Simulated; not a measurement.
# N_i (void) (+1) in a 128-atom cell of C (Fd-3m)

Wanted: the geometry of N_i (void) at charge +1 in C (Fd-3m), and the states that it brings. We take a cell of 128 host atoms with 1 N put in.

Method: plane-wave PAW DFT, PBEsol; relaxation and single points of a defect supercell at fixed charge in a uniform background.

### Step 1. Set-up

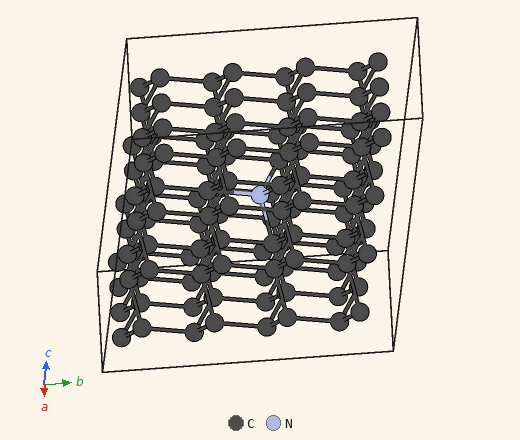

The starting structure, seen slightly off an axis (carbon dark grey, nitrogen light blue).

The cell holds 129 atoms: 128 C and 1 N. Cell: a = 10.052 Å, b = 10.052 Å, c = 10.052 Å, α = 60.0°, β = 60.0°, γ = 60.0°. It derives from C (space group Fd-3m). Nearest the centre at fractional (0.188, 0.688, 0.688): N129 at 0.00 Å, C61 at 1.54 Å, C55 at 1.54 Å, C31 at 1.54 Å, C63 at 1.54 Å, C54 at 1.78 Å, C56 at 1.78 Å, C62 at 1.78 Å. The cell carries charge +1.

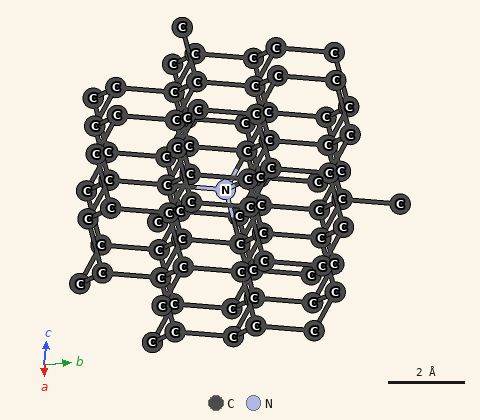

The atoms within 5 Å of the centre.

Screening for the image-charge correction: ε∞ = 5.87, ε0 = 5.87, from a response run on this crystal (DFPT, PBEsol) at that run's own cell.

The cell's shortest repeat is 10.1 Å.

The run is spin-polarised, with the moment locked to 2 μB.

### Step 2. Relaxing the atoms, PBEsol

Random displacements of about 0.05 Å break the site symmetry at the start, so that the relaxation can reach a distorted minimum if there is one. Forces are taken at one point at (¼, ¼, ¼). The cell holds 1 electron fewer than the neutral one, with a uniform background that keeps it neutral on the whole. The moment is locked at 2 μB to get this spin state; other moments, where tried, are runs of their own.

Contents of qp1_M2.relax/input.yaml:

```yaml
crystal:
  lattice:
    - [0.0, 1.77688093, 1.77688093]
    - [1.77688093, 0.0, 1.77688093]
    - [1.77688093, 1.77688093, 0.0]
  atoms:
    - { symbol: C, position: [0.0, 0.0, 0.0] }
    - { symbol: C, position: [0.25, 0.25, 0.25] }
  supercell: [4, 4, 4]
  defects:
    - { interstitial: { symbol: "N", position: [0.1875, 0.6875, 0.6875] } }
total_charge: 1
basis:
  ecutwfc: 420
  xc_grid: 2
hamiltonian:
  xc: pbesol
  pseudopotentials: { kind: paw, paw: { folder: soft_1 }, xc_functional: pbe }
kpoints:
  mp_grid: { grid: [1, 1, 1], shift: [0.25, 0.25, 0.25] }
magnetization:
  spin_polarized: true
  initial_magnetization: 2
  spin_locking: { lock_magnetization: hard }
scf:
  occupations: { method: fixed }
  max_iter: 100
output:
  forces: true
  charged_corrections: { epsilon: 5.87, static_epsilon: 5.87 }
relax:
  f_tol: 0.02
  max_steps: 80
  random_displacement: { amplitude: 0.05, seed: 8240 }
checkpoint:
  write: "../qp1_M2.relax.run"
  compress: false
  write_wavefunctions: true
  write_every: 100000
```

The run is started by

```sh
$ dft run input.yaml --threads 4 --pin off --max-ram 7536MiB --backend cpu --events-out ev --progress --plain --runs-dir out
```

Numbers of over 12 decimals in the logs are rounded to 6 here.

The program printed:

```text
[... repeated set-up lines and file paths are left out, and long positions are rounded to six places ...]
Engine: dft, aarch64-unknown-linux-gnu
Pseudopotentials: kind: paw
Pseudopotential: C, paw, valence charge 4, recommended cutoff 420 eV (normal), soft_1/C.paw
Pseudopotential: N, paw, valence charge 5, recommended cutoff 420 eV (normal), soft_1/N.paw
Functional definition: PBEsol
  exchange = pbesol_x
  correlation = pbesol_c
Crystal: 129 atoms, lattice volume = 718.100 Å³
Basis set: ecut = 420 eV, 14163 PW (Γ), exchange–correlation on 144×144×144 points (8 copies of the dense FFT grid, shifted against one another)
Bands: 388, of which v1, the nominal top of the filled ones, is band 258 counted from 1 (257 counted from 0)
Symmetry: 1 space group operations
k-points: 1
Non-local potential: C, projectors of the file, l = 0: 2, l = 1: 2, l = 2: 1
Non-local potential: N, projectors of the file, l = 0: 2, l = 1: 2, l = 2: 1
PAW form: soft (Blöchl's): semilocal exchange-correlation on the pseudo side does not see the compensation charge
PAW frozen core: C, regenerated for the run's functional, and the local potential with it (the file was generated under x = pbe(κ = 0.804, μ = 0.219515), c = pbe(β = 0.066725))
PAW frozen core: N, regenerated for the run's functional, and the local potential with it (the file was generated under x = pbe(κ = 0.804, μ = 0.219515), c = pbe(β = 0.066725))
PAW one-centre angular grid: C, 110 points (default); XC on 64 Gauss nodes
PAW one-centre angular grid: N, 110 points (default); XC on 64 Gauss nodes
Initial density: superposition of atomic densities (chi_scale 0.1, normalization cell, long waves kept (reshape's long-wave potential 0.20 eV rms))
Starting moments: Σ|m| = 2 μB on 129 of 129 sites
Initial wavefunctions: pseudopotential atomic-orbital guess
Functional: x = pbesol(κ = 0.804, μ = 0.123457), c = pbesol(β = 0.046)
SCF iter   1: F=—  HF=-31973.577892 eV  |F-HF|=—  |Δ(HF+E_count)|=         —  Δρ=7.19e-2 (↑7.10e-2 ↓7.19e-2)  dr2=1.08e2  dr2_m=6.03e-1  M=2.000 μB ∫|m|=2.002 μB  β_m=0.30  ethr=3.10e-3  ⟨swp⟩=5.0  Hψ=2628  notcnv=0  defer=246
preconditioner: auto → Resta (q_TF=auto, 2.582 Å⁻¹)  ε∞=4.3  [insulator: Δε(μ)=0.262 eV  Ē_g=17.234 eV  n_scr=180 (ndim 8)  ℏωp=31.5 eV  f_vac=0.000  ε∞_Penn≈4.3]
spin=Collinear: Resta preconditioning applied to the charge; magnetization (m = ρ↑ − ρ↓) channel mixes plain (no charge-response kernel on spin).
SCF iter   2: F=—  HF=-31954.366239 eV  |F-HF|=—  |Δ(HF+E_count)|=    1.92e1  Δρ=5.21e-2 (↑5.21e-2 ↓5.16e-2)  dr2=5.45e1  dr2_m=4.75e-1  M=2.000 μB ∫|m|=2.006 μB  β_m=0.65  ethr=3.10e-3  ⟨swp⟩=4.0  Hψ=1327  notcnv=0  defer=251
SCF iter   3: F=—  HF=-31934.219968 eV  |F-HF|=—  |Δ(HF+E_count)|=    2.01e1  Δρ=1.25e-2 (↑1.25e-2 ↓8.55e-3)  dr2=3.30e0  dr2_m=8.61e-2  M=2.000 μB ∫|m|=2.087 μB  β_m=0.58  ethr=3.10e-3  ⟨swp⟩=3.5  Hψ=1198  notcnv=0  defer=255
SCF iter   4: F=—  HF=-31933.666548 eV  |F-HF|=—  |Δ(HF+E_count)|=   5.53e-1  Δρ=3.96e-3 (↑3.96e-3 ↓2.83e-3)  dr2=1.22e-1  dr2_m=1.27e-2  M=2.000 μB ∫|m|=2.075 μB  β_m=0.78  ethr=6.39e-4  ⟨swp⟩=4.5  Hψ=1207  notcnv=0  defer=254
SCF iter   5: F=—  HF=-31933.750881 eV  |F-HF|=—  |Δ(HF+E_count)|=   8.43e-2  Δρ=9.75e-4 (↑9.75e-4 ↓7.44e-4)  dr2=1.50e-2  dr2_m=3.98e-4  M=2.000 μB ∫|m|=2.077 μB  β_m=0.76  ethr=2.35e-5  ⟨swp⟩=3.0  Hψ=1185  notcnv=0  defer=256
SCF iter   6: F=—  HF=-31933.753699 eV  |F-HF|=—  |Δ(HF+E_count)|=   2.82e-3  Δρ=3.48e-4 (↑3.48e-4 ↓1.87e-4)  dr2=8.45e-4  dr2_m=1.58e-4  M=2.000 μB ∫|m|=2.078 μB  β_m=0.76  ethr=2.90e-6  ⟨swp⟩=3.0  Hψ=1056  notcnv=0  defer=256
SCF iter   7: F=—  HF=-31933.753409 eV  |F-HF|=—  |Δ(HF+E_count)|=   2.89e-4  Δρ=1.05e-4 (↑1.05e-4 ↓5.59e-5)  dr2=5.44e-5  dr2_m=1.58e-5  M=2.000 μB ∫|m|=2.079 μB  β_m=0.88  ethr=1.64e-7  ⟨swp⟩=2.0  Hψ=1167  notcnv=0  defer=256
SCF iter   8: F=—  HF=-31933.753453 eV  |F-HF|=—  |Δ(HF+E_count)|=   4.41e-5  Δρ=4.58e-5 (↑4.58e-5 ↓1.53e-5)  dr2=1.51e-5  dr2_m=3.63e-6  M=2.000 μB ∫|m|=2.079 μB  β_m=0.83  ethr=1.94e-9  ⟨swp⟩=4.0  Hψ=1908  notcnv=0
SCF iter   9: F=—  HF=-31933.753452 eV  |F-HF|=—  |Δ(HF+E_count)|=   8.92e-7  Δρ=1.64e-5 (↑1.64e-5 ↓4.40e-6)  dr2=1.14e-6  dr2_m=5.62e-7  M=2.000 μB ∫|m|=2.079 μB  β_m=0.92  ethr=1.94e-9  ⟨swp⟩=4.0  Hψ=1831  notcnv=0
SCF iter  10: F=-31933.753452 eV  HF=-31933.753453 eV  |F-HF|=1.48e-7  |Δ(HF+E_count)|=   1.18e-7  Δρ=7.15e-6 (↑7.15e-6 ↓1.97e-6)  dr2=2.56e-7  dr2_m=1.01e-7  M=2.000 μB ∫|m|=2.079 μB  ethr=2.21e-10  ⟨swp⟩=3.0  Hψ=1358  notcnv=0
SCF 1 converged in 10 iterations: F = -31933.753452 eV  dr2 = 2.56e-7
  greatest PAW one-centre occupation: 0.916 electrons in one spin orbital (limit 2), on the N atom at site 128 (counted from 0), in its partial waves of l = 0
relax step   1: F+E_penalty+E_count = -31933.75345241 eV  Δ(F+E_penalty+E_count) = +0.000e0 eV  max|allowed force component| = 8.434e0 eV/Å  Δτ_max = 0.0000 Å  (10 SCF iters, dr2 threshold 1.00e-5 eV, accepted)
[... the SCF cycles and remarks between the steps are left out from here to the last step ...]
relax step   2: F+E_penalty+E_count = -31941.34397661 eV  Δ(F+E_penalty+E_count) = -7.591e0 eV  max|allowed force component| = 4.444e0 eV/Å  Δτ_max = 0.0864 Å  (6 SCF iters, dr2 threshold 1.00e-4 eV, accepted)
relax step   3: F+E_penalty+E_count = -31943.33613195 eV  Δ(F+E_penalty+E_count) = -1.992e0 eV  max|allowed force component| = 5.151e0 eV/Å  Δτ_max = 0.2000 Å  (9 SCF iters, dr2 threshold 1.00e-4 eV, accepted)
relax step   4: F+E_penalty+E_count = -31944.38952311 eV  Δ(F+E_penalty+E_count) = -1.053e0 eV  max|allowed force component| = 5.407e0 eV/Å  Δτ_max = 0.2000 Å  (6 SCF iters, dr2 threshold 1.00e-4 eV, accepted)
relax step   5: F+E_penalty+E_count = -31946.31493858 eV  Δ(F+E_penalty+E_count) = -1.925e0 eV  max|allowed force component| = 6.922e0 eV/Å  Δτ_max = 0.1956 Å  (7 SCF iters, dr2 threshold 1.00e-4 eV, accepted)
relax step   6: F+E_penalty+E_count = -31948.62808400 eV  Δ(F+E_penalty+E_count) = -2.313e0 eV  max|allowed force component| = 6.894e0 eV/Å  Δτ_max = 0.1953 Å  (7 SCF iters, dr2 threshold 1.00e-4 eV, accepted)
relax step   7: F+E_penalty+E_count = -31949.92993228 eV  Δ(F+E_penalty+E_count) = -1.302e0 eV  max|allowed force component| = 6.244e0 eV/Å  Δτ_max = 0.1952 Å  (6 SCF iters, dr2 threshold 1.00e-4 eV, accepted)
relax step   8: F+E_penalty+E_count = -31950.50471573 eV  Δ(F+E_penalty+E_count) = -5.748e-1 eV  max|allowed force component| = 3.718e0 eV/Å  Δτ_max = 0.2000 Å  (7 SCF iters, dr2 threshold 1.00e-4 eV, accepted)
relax step   9: F+E_penalty+E_count = -31950.71884927 eV  Δ(F+E_penalty+E_count) = -2.141e-1 eV  max|allowed force component| = 1.372e0 eV/Å  Δτ_max = 0.1027 Å  (6 SCF iters, dr2 threshold 1.00e-4 eV, accepted)
relax step  10: F+E_penalty+E_count = -31950.81940363 eV  Δ(F+E_penalty+E_count) = -1.006e-1 eV  max|allowed force component| = 6.258e-1 eV/Å  Δτ_max = 0.2000 Å  (7 SCF iters, dr2 threshold 1.00e-4 eV, accepted)
relax step  11: F+E_penalty+E_count = -31950.83947598 eV  Δ(F+E_penalty+E_count) = -2.007e-2 eV  max|allowed force component| = 3.315e-1 eV/Å  Δτ_max = 0.1442 Å  (7 SCF iters, dr2 threshold 5.33e-5 eV, accepted)
relax step  12: F+E_penalty+E_count = -31950.83961217 eV  Δ(F+E_penalty+E_count) = -1.362e-4 eV  max|allowed force component| = 3.172e-1 eV/Å  Δτ_max = 0.2000 Å  (8 SCF iters, dr2 threshold 2.29e-5 eV, accepted)
relax step  13: F+E_penalty+E_count = -31950.83914837 eV  Δ(F+E_penalty+E_count) = +4.638e-4 eV  max|allowed force component| = 1.934e-1 eV/Å  Δτ_max = 0.1863 Å  (8 SCF iters, dr2 threshold 2.82e-5 eV, rejected (line search))
relax step  14: F+E_penalty+E_count = -31950.84871162 eV  Δ(F+E_penalty+E_count) = -9.099e-3 eV  max|allowed force component| = 7.965e-2 eV/Å  Δτ_max = 0.0516 Å  (9 SCF iters, accepted)
relax step  15: F+E_penalty+E_count = -31950.84905327 eV  Δ(F+E_penalty+E_count) = -3.417e-4 eV  max|allowed force component| = 5.461e-2 eV/Å  Δτ_max = 0.0056 Å  (6 SCF iters, accepted)
relax step  16: F+E_penalty+E_count = -31950.84940834 eV  Δ(F+E_penalty+E_count) = -3.551e-4 eV  max|allowed force component| = 6.901e-2 eV/Å  Δτ_max = 0.0030 Å  (6 SCF iters, accepted)
relax step  17: F+E_penalty+E_count = -31950.84898661 eV  Δ(F+E_penalty+E_count) = +4.217e-4 eV  max|allowed force component| = 2.062e-1 eV/Å  Δτ_max = 0.0040 Å  (5 SCF iters, dr2 threshold 2.24e-6 eV, rejected (line search))
relax step  18: F+E_penalty+E_count = -31950.84945795 eV  Δ(F+E_penalty+E_count) = -4.961e-5 eV  max|allowed force component| = 2.720e-2 eV/Å  Δτ_max = 0.0020 Å  (6 SCF iters, accepted)
SCF iter   1: F=—  HF=-31950.850180 eV  |F-HF|=—  |Δ(HF+E_count)|=         —  Δρ=3.54e-5 (↑3.05e-5 ↓3.54e-5)  dr2=1.51e-5  dr2_m=3.59e-6  M=2.000 μB ∫|m|=2.061 μB  β_m=0.30  ethr=3.35e-8  ⟨swp⟩=4.5  Hψ=1463  notcnv=0  defer=242
SCF iter   2: F=—  HF=-31950.849468 eV  |F-HF|=—  |Δ(HF+E_count)|=   7.12e-4  Δρ=2.17e-5 (↑2.17e-5 ↓1.75e-5)  dr2=2.40e-6  dr2_m=1.49e-6  M=2.000 μB ∫|m|=2.061 μB  β_m=0.40  ethr=2.92e-9  ⟨swp⟩=2.0  Hψ=1305  notcnv=0  defer=242
SCF iter   3: F=—  HF=-31950.849468 eV  |F-HF|=—  |Δ(HF+E_count)|=   4.63e-7  Δρ=1.17e-5 (↑1.17e-5 ↓9.97e-6)  dr2=6.48e-7  dr2_m=4.92e-7  M=2.000 μB ∫|m|=2.061 μB  β_m=0.55  ethr=4.65e-10  ⟨swp⟩=2.0  Hψ=1050  notcnv=0  defer=242
iter 4 did not close the SCF: its close was put off for a magnetic moment that had not settled (scf_convergence_deferred on its scf_iter line)
SCF iter   4: F=-31950.849468 eV  HF=-31950.849468 eV  |F-HF|=8.27e-9  |Δ(HF+E_count)|=   3.24e-7  Δρ=2.59e-6 (↑1.50e-6 ↓2.59e-6)  dr2=3.62e-8  dr2_m=1.86e-8  M=2.000 μB ∫|m|=2.061 μB  β_m=0.67  ethr=1.94e-11  ⟨swp⟩=2.0  Hψ=2351  notcnv=0
SCF iter   5: F=-31950.849469 eV  HF=-31950.849469 eV  |F-HF|=4.44e-10  |Δ(HF+E_count)|=   1.13e-8  Δρ=6.34e-7 (↑2.79e-7 ↓6.34e-7)  dr2=1.96e-9  dr2_m=9.61e-10  M=2.000 μB ∫|m|=2.061 μB  ethr=7.02e-12  ⟨swp⟩=1.0  Hψ=1838  notcnv=0
SCF 19 converged in 5 iterations: F = -31950.849469 eV  dr2 = 1.96e-9
relax step  19: F+E_penalty+E_count = -31950.84946851 eV  Δ(F+E_penalty+E_count) = -1.056e-5 eV  max|allowed force component| = 1.327e-2 eV/Å  Δτ_max = 0.0007 Å  (5 SCF iters, accepted)
NSCF: frozen V_eff on 1 k-points
the band table was solved once a step of the walk had ended and its energy, with any forces and stress, was formed, with the checks that follow a solve (3490 applications of the Hamiltonian). They found nothing against the state; [...]
SCF converged after 5 iterations
Magnetization: 2.0000 μB (259.0000 up, 257.0000 down)
Absolute magnetization: 2.0651 μB (∫|ρ↑−ρ↓|, with the PAW one-centre terms)
Spin contamination: 0.0040 ħ² per cell (⟨S²⟩ above its minimum at these occupations)
Per-site moments (μB) at R_I (Å): [(0.0010003, 0.633913), (0.000284086, 0.632753), (0.000739484, 0.633258), [... 126 left out ...]
Free energy (F): -31950.849469 eV
Harris-Foulkes:  -31950.849469 eV  (|F-HF|=4.44e-10)
Internal energy: -31950.849469 eV  (E = F + TS)
E sigma→0 (E₀):  -31950.849469 eV
Fermi energy:    13.436514 (↑ 13.436514, ↓ 13.413011) eV
--- Per-component energies (eV) ---
  E_band       = 2332.652105
  E_kinetic    = 11680.452892
  E_local      = -7163.580653  (includes V_loc(G=0)·N_el)
  E_nonlocal   = 2980.182075
  E_hartree    = 1729.369509
  E_xc         = -6130.692595
  E_vxc        = -7597.168045  (∫ρ·V_xc dr)
  E_paw        = -12426.246738  (= ΣΔE_a)
  E_vpaw       = -1025.977027  (= ΣTr[D̂ρ^β])
  E_aug_tail   = 0.003578  (compensation charges beyond the density's cutoff)
  E_ewald      = -22623.066497
  E_core_change = 2.728961  (= ΣΔE_core)
  E_smearing   = -0.000000  (= −TS)
  E_closure    = 0.000000  (closes the sum)
  E_deformation_potential = 21.960892  (in the stress; not in F)
  Σ components = -31950.849469   (vs F -31950.849469, Δ=0.00e0)
--- Forces (eV/Å), atoms counted from 1 ---
  atom   1  C      0.00014516     0.00026479     0.00021897
  atom   2  C      0.00034282     0.00004561    -0.00005527
  [... 27 atoms left out ...]
  atom  30  C     -0.00057272    -0.00008529     0.00019873
  atom  31  C      0.00050356    -0.00070191     0.00056871
  atom  32  C      0.00035260     0.00065945    -0.00013121
  [... 21 atoms left out ...]
  atom  54  C      0.00265815     0.00508036    -0.00519523
  atom  55  C     -0.00517093     0.00532770    -0.00880036
  atom  56  C     -0.00023464    -0.00010425     0.00135868
  [... 4 atoms left out ...]
  atom  61  C     -0.00182990    -0.00007686    -0.00037984
  atom  62  C     -0.00042846    -0.00030892     0.00010482
  atom  63  C      0.00077972    -0.00064684     0.00079263
  [... 65 atoms left out ...]
  atom 129  N      0.00079743    -0.01014830     0.01327164
  max |Σ_I F_I| component: 1.68e-5 eV/Å
--- Charged-cell corrections in eV (Makov–Payne, q = +1.000 e, ε = 5.870) ---
  F (periodic)     = -31950.849469  (uncorrected; the corrections below are reported, never added to it)
  E_corr1          = +0.395605  (monopole, q²α_M/2εL)
  F Makov-Payne    = -31950.453864  (F + E_corr1; no measured alignment; for a localised charge, not one spread in a band: unchecked)
  no potential alignment in this run, which stands beside a crystal: run the host's input off dft write-host-input, and read the two finished runs by dft place-levels (neither reads a slab, a wire or a sheet, whose cell leaves a vacuum)
--- Band table (eV) ---
  k-point 0 ↑: bands = ["-9.8445", "-7.7820", "-7.0669", "-6.8696", [... 380 left out ...] "24.5806", "24.5903", "24.5981", "24.6385"]
  k-point 0 ↓: bands = ["-9.1682", "-7.7215", "-7.0223", "-6.8055", [... 380 left out ...] "24.5984", "24.6051", "24.6126", "24.6552"]
--- Relaxed structure (19 steps of the walk, 17 accepted, 0 SCFs on fresh bases) ---
  F+E_penalty+E_count = -31950.84946851 eV   max|allowed force component| = 1.327e-2 eV/Å
  atoms:
    - { symbol: C, position: [-0.000686, 0.000447, 0.000704] }
    - { symbol: C, position: [0.061833, 0.062947, 0.063186] }
    [... 27 atoms left out ...]
    - { symbol: C, position: [0.063917, 0.812749, 0.560144] }
    - { symbol: C, position: [0.001319, 0.748219, 0.751906] }
    - { symbol: C, position: [0.061933, 0.811966, 0.814555] }
    [... 21 atoms left out ...]
    - { symbol: C, position: [0.330306, 0.577156, 0.511607] }
    - { symbol: C, position: [0.231364, 0.479369, 0.803104] }
    - { symbol: C, position: [0.310326, 0.559864, 0.832459] }
    [... 4 atoms left out ...]
    - { symbol: C, position: [0.251422, 0.766021, 0.480410] }
    - { symbol: C, position: [0.312893, 0.813775, 0.560378] }
    - { symbol: C, position: [0.248505, 0.749399, 0.752818] }
    [... 65 atoms left out ...]
    - { symbol: N, position: [0.277403, 0.565550, 0.657401] }
```

Run time: 11 min. Hardware: 4 threads of Arm Neoverse V1, shared host; peak memory 3.3 GiB.

The steps of the relaxation:

| step | energy less that of the first step (eV) | largest force component (eV/Å) |
| --- | --- | --- |
| 1 | 0.0000 | 8.4336 |
| 2 | -7.5905 | 4.4444 |
| 3 | -9.5827 | 5.1513 |
| 4 | -10.6361 | 5.4072 |
| 5 | -12.5615 | 6.9224 |
| 6 | -14.8746 | 6.8945 |
| 7 | -16.1765 | 6.2442 |
| 8 | -16.7513 | 3.7184 |
| 9 | -16.9654 | 1.3721 |
| 10 | -17.0660 | 0.6258 |
| 11 | -17.0860 | 0.3315 |
| 12 | -17.0862 | 0.3172 |
| 13 | -17.0857 | 0.1934 |
| 14 | -17.0953 | 0.0796 |
| 15 | -17.0956 | 0.0546 |
| 16 | -17.0960 | 0.0690 |
| 17 | -17.0955 | 0.2062 |
| 18 | -17.0960 | 0.0272 |
| 19 | -17.0960 | 0.0133 |

Relaxation steps 13, 17 were tried and not accepted.

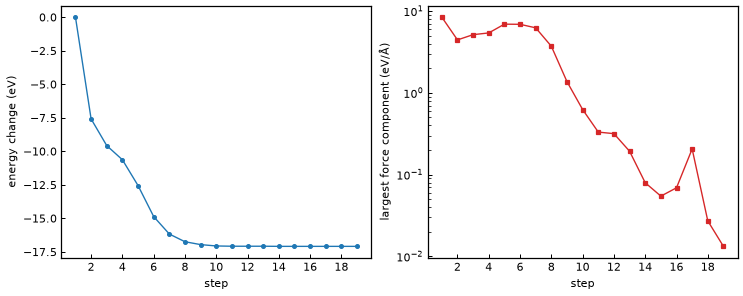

Energy and largest force along the relaxation.

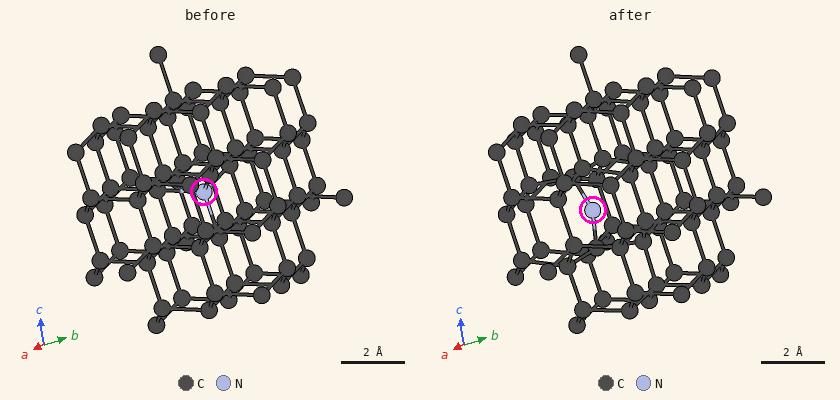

Before and after: the atoms that start within 5 Å of the centre. N129, which moves most, is ringed if it is among them.

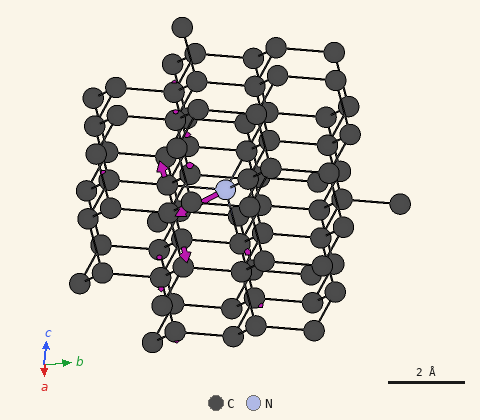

Displacements in the relaxation from the typed sites near the centre, exaggerated, the mean shift taken out; the longest in the cell stands for 1.18 Å.

The atoms that moved most (Å, from the sites as typed, ahead of the random displacement, the mean shift of all atoms taken out):

| atom | dx | dy | dz | length |
| --- | --- | --- | --- | --- |
| N129 | -1.080 | 0.421 | -0.226 | 1.181 |
| C55 | 0.231 | 0.241 | -0.277 | 0.434 |
| C54 | -0.257 | -0.239 | 0.233 | 0.421 |
| C61 | -0.025 | -0.133 | 0.126 | 0.185 |
| C56 | 0.123 | 0.122 | -0.032 | 0.177 |
| C24 | 0.103 | 0.033 | -0.111 | 0.155 |
| C85 | -0.098 | -0.033 | 0.095 | 0.141 |
| C48 | 0.025 | 0.071 | -0.080 | 0.109 |

The largest force component ends at 0.0133 eV/Å, within the tolerance of 0.02 eV/Å. The energy fell by 17.10 eV, counted from the randomly displaced start.

Neighbours of N129 at the end:

| atom | distance (Å) |
| --- | --- |
| C54 | 1.247 |
| C55 | 1.251 |
| C61 | 1.910 |
| C56 | 1.916 |
| C24 | 2.077 |
| C85 | 2.118 |
| C53 | 2.255 |
| C48 | 2.268 |
| C63 | 2.319 |
| C62 | 2.326 |

Among the bonds that opened: C54–C55 1.54 to 2.39 Å.

Among the atoms that came to bonding distance: C54–N129 1.25 Å (from 1.78).

[end of part 1 of 2]

[Logs are printed without paths, hosts, clocks, repeated set-up lines and the standing remarks that a program may print on its own settings, such as how far it seeks lower states.]

[Hosts, paths, dates, database ids (printed as entryN), source tags and the programs' standing remarks are cut or masked in the printed files.]

[A defect's name tells the site on which it was built; relaxed atoms can leave that site.]

[For some hosts the program warned that the k-mesh of the response run may be too coarse for force constants and the static dielectric constant; such warnings are not shown here.]
